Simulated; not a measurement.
# Charge state −1 of V_O (site 1) in LiLaO2 (P2_1/c), part 2 of 2

Aim: the structure, spin and electronic states of V_O (site 1) in LiLaO2 (P2_1/c) with charge −1. The model is a cell of 64 host atoms with 1 O taken out.

Plane-wave PAW DFT, PBEsol; relaxation and single points of a defect supercell at fixed charge in a uniform background.

So far: The starting structure; Relaxing the atoms, PBEsol.

## Step 2: Relaxing the atoms, PBEsol (continued)

Level of this step: plane-wave PAW DFT, PBEsol; relaxation of all atoms of a defect supercell at fixed charge in a uniform background.

Relaxation path:

```csv
step,energy less that of the first step (eV),largest force component (eV/Å)
1,0.0000,1.1909
2,0.0672,1.5322
3,-0.5978,0.2689
4,-0.6649,0.1855
5,-0.6838,0.0526
6,-0.6856,0.0547
7,-0.6878,0.0198
```

Relaxation step 2 was tried and not accepted.

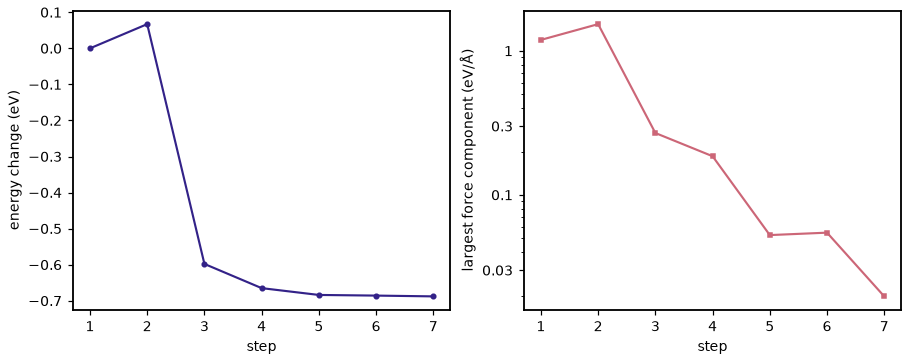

Energy and largest force along the relaxation.

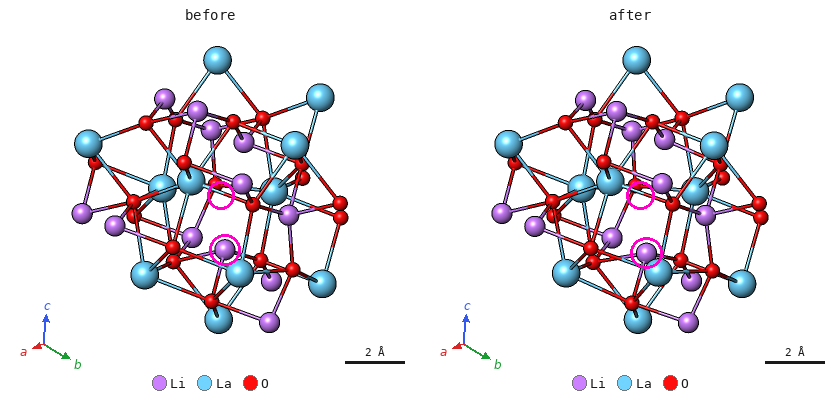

Before and after: the atoms that start within 5 Å of the centre. Li1, which moves most, is ringed if it is among them. A ring with no atom in it marks the empty centre.

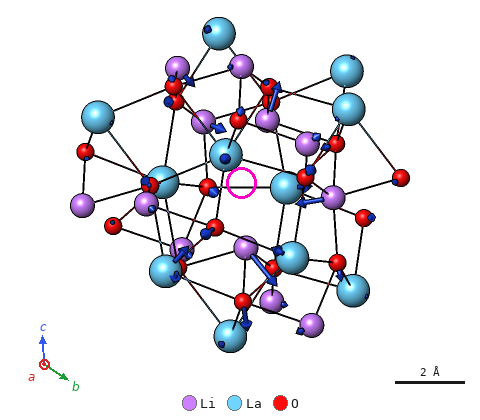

Displacements in the relaxation from the typed sites near the centre, exaggerated, the mean shift taken out; the longest in the cell stands for 0.15 Å. A ring marks the centre wherever it is empty.

The atoms that moved most (Å, from the sites as typed, ahead of the random displacement, the mean shift of all atoms taken out):

```csv
atom,dx,dy,dz,length
Li1,-0.035,-0.064,0.136,0.154
Li7,0.084,0.072,-0.021,0.113
O39,-0.098,0.029,0.030,0.107
Li12,-0.046,-0.029,-0.092,0.106
O45,0.010,-0.100,0.006,0.100
La18,0.076,0.032,0.008,0.083
Li6,-0.011,0.015,-0.067,0.070
Li9,-0.001,-0.002,0.068,0.068
```

The largest force component ends at 0.0198 eV/Å, within the tolerance of 0.02 eV/Å. The energy fell by 0.69 eV, counted from the randomly displaced start.

The atoms nearest to the centre after the run:

```csv
atom,distance (Å)
Li1,2.021
Li7,2.100
La23,2.454
La25,2.465
La17,2.552
Li12,2.771
O40,2.983
O49,3.069
```

## Step 3: Single point

Defect states can disperse in a cell of this size, so the energy is taken again at a 2×2×2 shifted mesh, on the relaxed structure. This run also reports how far each state near the gap is spread, and the spin density at the nuclei.

The sampling is now a 2×2×2 shifted mesh.

File qm1_M1.point/input.yaml:

```yaml
crystal:
  checkpoint: "../qm1_M1.relax.run"
  host: checkpoint
total_charge: -1
basis:
  ecutwfc: 420
  xc_grid: 2
hamiltonian:
  xc: pbesol
kpoints:
  mp_grid: { grid: [2, 2, 2], shift: [0.5, 0.5, 0.5] }
magnetization:
  spin_polarized: true
  initial_magnetization: 1
  spin_locking: { lock_magnetization: hard }
scf:
  occupations: { method: fermi_dirac, width: 0.01 }
  max_iter: 100
output:
  forces: true
  eigenvalues: true
  charged_corrections:
    epsilon: [4.5, 4.58, 4.51]
    static_epsilon: [[20.94, 0.0, 1.74], [0.0, 19.87, 0.0], [1.74, 0.0, 23.55]]
    defect_position: [0.416717, 0.315001, 0.528692]
  eigenstates: { localisation: true }
  populations: true
  efg: {}
checkpoint:
  read: "../qm1_M1.relax.run"
  write: "../qm1_M1.point.run"
  compress: false
  write_wavefunctions: false
  write_every: 100000
```

The run is started by

```sh
> dft run input.yaml --threads 4 --pin off --max-ram 7536MiB --backend cpu --events-out ev --progress --plain --runs-dir out
```

Numbers of over 12 decimals in the logs are rounded to 6 here.

The log of the run:

```text
[...]
crystal.checkpoint: the structure is that of <dir>, a `relax` run, at its step 7: its result, under pbesol at a charge of -1 e; 63 atoms read, 0 with a starting moment; crystal.structure_sha256 for this input is
La: projections on atomic orbitals take those of the free atom [Kr 4d10] 4f0 5s2 5p6 5d1 6s2, of charge +0.00 (hamiltonian.pseudopotentials.projection_atoms); the dataset's partial waves leave at most 1.9e-5 of an orbital's norm unspanned inside its sphere
La: output.efg is read without spin–orbit coupling, which moves field gradients at and beside such atoms by some per cent and up to a factor of two; PAW files take it under magnetization.noncollinear and magnetization.spin_orbit
[...]
Crystal: 63 atoms, lattice volume = 819.245 Å³
Basis set: ecut = 420 eV, 16015 PW (Γ), exchange–correlation on 150×128×150 points (8 copies of the dense FFT grid, shifted against one another)
Bands: 269, of which v1, the nominal top of the filled ones, is band 206 counted from 1 (205 counted from 0)
Symmetry: 1 space group operations
[...]
k-points: 4 of 8 (time reversal used)
[...]
Stability of the state it starts from, as read at its close in the collinear treatment: not read negative (Ritz values of 1 − χ₀K, real part plus size of imaginary part, from 1.0 to 1.3, by its mixing steps under no symmetry); [...]
Starting moments: Σ|m| = 1 μB on 63 of 63 sites; this step starts from the density that it was given
[...]
iter 1 solved again at ethr=2.41e-6 eV; its pass at ethr=3.10e-3 eV (dr2=9.92e-3 eV) is discarded
[...]
SCF iter  10: F=-119299.777715 eV  HF=-119299.777715 eV  |F-HF|=9.90e-10  |Δ(HF+E_count)|=   5.15e-9  Δρ=2.33e-7 (↑2.33e-7 ↓2.32e-7)  dr2=1.42e-9  dr2_m=4.70e-11  M=1.000 μB ∫|m|=1.134 μB  ethr=1.00e-12  ⟨swp⟩=4.0  Hψ=3853  notcnv=0
SCF 1 converged in 10 iterations: F = -119299.777715 eV  dr2 = 1.42e-9
[...]
SCF converged after 10 iterations
[...]
Magnetization: 1.0000 μB (206.0000 up, 205.0000 down)
Absolute magnetization: 1.1420 μB (∫|ρ↑−ρ↓|, with the PAW one-centre terms)
[...]
Per-site moments (μB) at R_I (Å): [(0.00268901, 0.821011), (0.000154684, 0.786244), (0.00122932, 0.786809), [... 60 left out ...]
Free energy (F): -119299.777715 eV
[...]
Internal energy: -119299.777715 eV  (E = F + TS)
E sigma→0 (E₀):  -119299.777715 eV
Fermi energy:    12.124022 (↑ 12.206692, ↓ 11.877758) eV
[...]
--- Forces (eV/Å), atoms counted from 1 ---
  atom   1  Li    -0.01693929    -0.00066137    -0.00491402
  atom   2  Li    -0.00076747    -0.00253964    -0.00031292
  [... 4 atoms left out ...]
  atom   7  Li     0.02262397     0.00893810     0.01625728
  [... 4 atoms left out ...]
  atom  12  Li     0.01243166    -0.00234689     0.01090034
  [... 4 atoms left out ...]
  atom  17  La     0.03452998    -0.00136937     0.00052664
  [... 5 atoms left out ...]
  atom  23  La    -0.04824402     0.04114052     0.02957115
  [... 1 atom left out ...]
  atom  25  La    -0.02308908    -0.03802612    -0.05944343
  [... 7 atoms left out ...]
  atom  33  O      0.01947524     0.01784969     0.03020730
  [... 6 atoms left out ...]
  atom  40  O     -0.03020278    -0.01845629     0.00151315
  [... 1 atom left out ...]
  atom  42  O      0.03524608    -0.01057471     0.00785109
  [... 6 atoms left out ...]
  atom  49  O     -0.02950046     0.01789623     0.01939689
  [... 14 atoms left out ...]
  max |Σ_I F_I| component: 1.68e-5 eV/Å
--- PAW observables at the nuclei: V_zz in 10²¹ V/m², potentials from the cell's mean, atoms counted from 1 ---
  atom   1  Li V_zz =    +0.167019   η = 0.6283   by run symmetry: allowed
            electrostatic potential = -174.377440 V   contact ρ = 93.180350 e/Å³   contact ρ_s (e/Å³): all electrons -0.005854, valence -0.005429
  [... 10 lines on atoms farther from the defect left out ...]
  atom   7  Li V_zz =    -0.175329   η = 0.3494   by run symmetry: allowed
[...]
atom  12  Li V_zz =    -0.099946   η = 0.1783   by run symmetry: allowed
[...]
atom  17  La V_zz =   +11.257469   η = 0.3408   by run symmetry: allowed
[...]
atom  23  La V_zz =   +13.235351   η = 0.5363   by run symmetry: allowed
[...]
atom  25  La V_zz =    -9.964761   η = 0.5072   by run symmetry: allowed
[...]
atom  33  O  V_zz =    -0.788930   η = 0.9292   by run symmetry: allowed
[...]
atom  40  O  V_zz =    -1.274037   η = 0.9576   by run symmetry: allowed
[...]
atom  42  O  V_zz =    +1.268898   η = 0.6380   by run symmetry: allowed
[...]
atom  49  O  V_zz =    +1.757572   η = 0.1338   by run symmetry: allowed
[...]
--- Charged-cell corrections in eV (Makov–Payne, q = -1.000 e, ε = [4.500, 4.580, 4.510] of the electrons, [[20.940, 0.000, 1.740], [0.000, 19.870, 0.000], [1.740, 0.000, 23.550]] with the ions) ---
[...]
F Makov-Payne    = n/a  (the rows are of the electrons' constant alone; dft place-levels tells what screens the charge)
[...]
--- Band table (eV; the first three rows and the last of 8) ---
[...]
[... further k-points left out ...]
--- Löwdin populations: 63 sites ---
  site symbol       q [e]    m [muB]
     0     Li      2.4027    -0.0021
     1     Li      2.2614     0.0007
  [... 4 atoms left out ...]
     6     Li      2.3260     0.0270
  [... 4 atoms left out ...]
    11     Li      2.2933    -0.0032
  [... 4 atoms left out ...]
    16     La     10.4003     0.0727
  [... 5 atoms left out ...]
    22     La     10.4875     0.2879
  [... 1 atom left out ...]
    24     La     10.4126     0.1237
  [... 7 atoms left out ...]
    32      O      6.6534     0.0001
  [... 6 atoms left out ...]
    39      O      6.6651    -0.0019
  [... 1 atom left out ...]
    41      O      6.6509    -0.0015
  [... 6 atoms left out ...]
    48      O      6.7349     0.0016
  [... 14 atoms left out ...]
  spilling = 0.004738 (of n_electrons = 411.000000)
```

Elapsed: 2.6 min, on 4 threads of Arm Neoverse V2, shared host; peak memory 4.8 GiB.

The column dr2 measures how far the density is from self-consistency, as an energy; F and HF (Harris–Foulkes) agree once it is small.

Under PBEsol at a 2×2×2 shifted mesh the largest force component on this structure is 0.06 eV/Å.

States next to the filling edge at the first k-point, on the run's own zero (eigenstates.tsv). The participation number counts the atoms that a state is spread over, of 63; bands count from 0.

```csv
spin,band,energy (eV),occupation,participation,largest share on,share
down,199,8.236,1.00,30.8,O61,0.07
down,200,8.257,1.00,31.6,O55,0.06
down,201,8.273,1.00,30.5,O59,0.06
down,202,8.385,1.00,27.9,O60,0.08
down,203,8.424,1.00,29.8,O57,0.06
down,204,11.526,1.00,8.9,Li1,0.25
down,205,12.312,0.00,27.2,La23,0.10
down,206,12.566,0.00,41.7,La29,0.05
down,207,12.603,0.00,37.4,La32,0.07
down,208,12.641,0.00,39.9,La28,0.06
down,209,12.723,0.00,34.5,La30,0.07
up,200,8.254,1.00,31.5,O55,0.06
up,201,8.268,1.00,30.8,O59,0.06
up,202,8.381,1.00,27.9,O60,0.08
up,203,8.421,1.00,29.8,O57,0.06
up,204,11.340,1.00,9.2,Li1,0.22
up,205,12.015,1.00,17.4,La23,0.16
up,206,12.505,0.00,40.5,La23,0.06
up,207,12.554,0.00,41.9,La25,0.05
up,208,12.590,0.00,40.1,La28,0.06
up,209,12.643,0.00,32.4,La30,0.07
up,210,12.707,0.00,34.1,La26,0.06
```

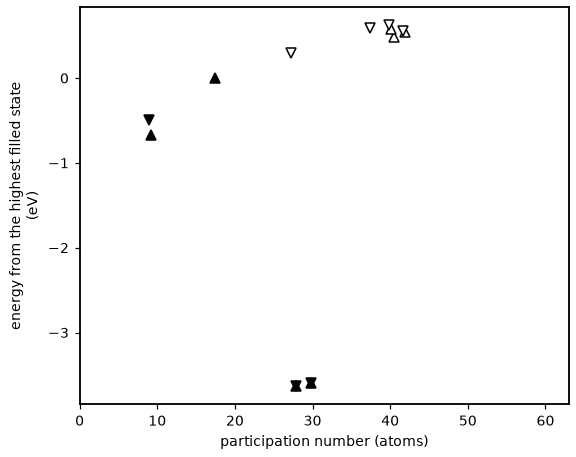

States next to the filling edge at the first k-point: energy against spread. Filled marks are occupied, open marks empty; triangles up and down are the spins.

Under PBEsol at the first k-point of a 2×2×2 shifted mesh, the highest filled state is spin up, spread over 17 of 63 atoms, and the lowest empty one, 0.30 eV above it, is spin down, spread over 27 of 63 atoms.

Löwdin populations of the atoms near the centre, and their excess over far atoms of the same element, which can also hold differences between inequivalent host sites (the log counts sites from 0):

```csv
atom,distance from the centre (Å),electrons,excess
Li1,2.02,2.403,0.143
Li7,2.10,2.326,0.066
La23,2.45,10.488,0.208
La25,2.46,10.413,0.134
La17,2.55,10.400,0.121
Li12,2.77,2.293,0.033
O40,2.98,6.665,-0.041
O49,3.07,6.735,0.029
```

The largest moments in the atoms' spheres: La23 0.06, La25 0.03, La18 0.02, La28 0.02, Li7 0.02, La17 0.02 μB.

Isotropic hyperfine couplings from the contact spin densities (Fermi contact term with core polarisation, no dipolar part), the largest:

```csv
atom,isotope,distance from the centre (Å),contact spin density (e/Å³),A (MHz)
La25,139La,2.46,0.937,88.3
La23,139La,2.45,0.406,38.3
Li7,7Li,2.10,0.0942,24.2
O53,17O,3.30,0.177,-15.9
La30,139La,4.72,-0.0770,-7.3
La31,139La,5.28,-0.0652,-6.1
La29,139La,4.87,-0.0452,-4.3
La17,139La,2.55,-0.0416,-3.9
Li13,7Li,3.80,0.0125,3.2
O48,17O,4.67,0.0357,-3.2
```

From the caveats of place-levels on the PBEsol run of this state at a 2×2×2 shifted mesh, each cut to its opening words:

- charge −1 (1 μB): it parts from the run at its places by a charge that spreads by about 1.8 Å along one vector (1.4 Å or more is wide), by its potential at epsilon [4.5, 4.58, [...]
- charge −1 (1 μB): its displacements don't fall off away from the defect: farther atoms stand 0.044 Å off the host's places

## Step 4: What came out

| Quantity | Value |
| --- | --- |
| charge | −1 |
| total moment | 1.00 μB, locked in the input |
| energy gained in the first finished relaxation of this state as set up | 0.69 eV, from the randomly displaced start |
| largest displacement from the ideal sites | 0.15 Å |
| atoms nearest to the centre | Li 2.02, Li 2.10, La 2.45, La 2.46, La 2.55, Li 2.77 Å |
| highest filled state at the first k-point | spin up, spread over 17 of 63 atoms |
| lowest empty state at the first k-point | 0.30 eV above it, spin down, spread over 27 of 63 atoms |

**Reading.** At charge −1 the cell relaxes by 0.69 eV from its start (a figure that depends in part on that start) in its first finished relaxation; after the last one (PBEsol) atoms stand up to 0.15 Å from the ideal sites; at the first k-point the highest filled state is spread over 17 of 63 atoms and the lowest empty one lies 0.30 eV above it. place-levels (PBEsol) holds charge −1 at 1 μB, and puts (0/−1) at 3.62 eV above the valence top, with a gap of 3.74 eV. The energy fell by 0.688 eV from the randomly displaced start; against the sites as typed, Li1 ends farthest off, by 0.15 Å, once the mean shift is taken out. Against a neutral run at the same places, place-levels reads the difference in charge as wide (1.80 Å where it is widest against the cell, wide from 1.45 Å); the carrier so read can be that of either run. Under PBEsol the spin or a carrier reads as spread out; as far as it is, those hyperfine couplings shrink as the cell grows and aren't those of a centre alone. What this leaves open: PBEsol makes the gap too small and tends to spread out bound carriers; spin–orbit coupling, which can matter with heavy atoms, is left out.

[Logs are printed without paths, hosts, clocks, repeated set-up lines and the standing remarks that a program may print on its own settings, such as how far it seeks lower states.]

[Hosts, paths, dates, database ids (printed as entryN), source tags and the programs' standing remarks are cut or masked in the printed files.]

[A defect's name tells the site on which it was built; relaxed atoms can leave that site.]

[For some hosts the program warned that the k-mesh of the response run may be too coarse for force constants and the static dielectric constant; such warnings are not shown here.]
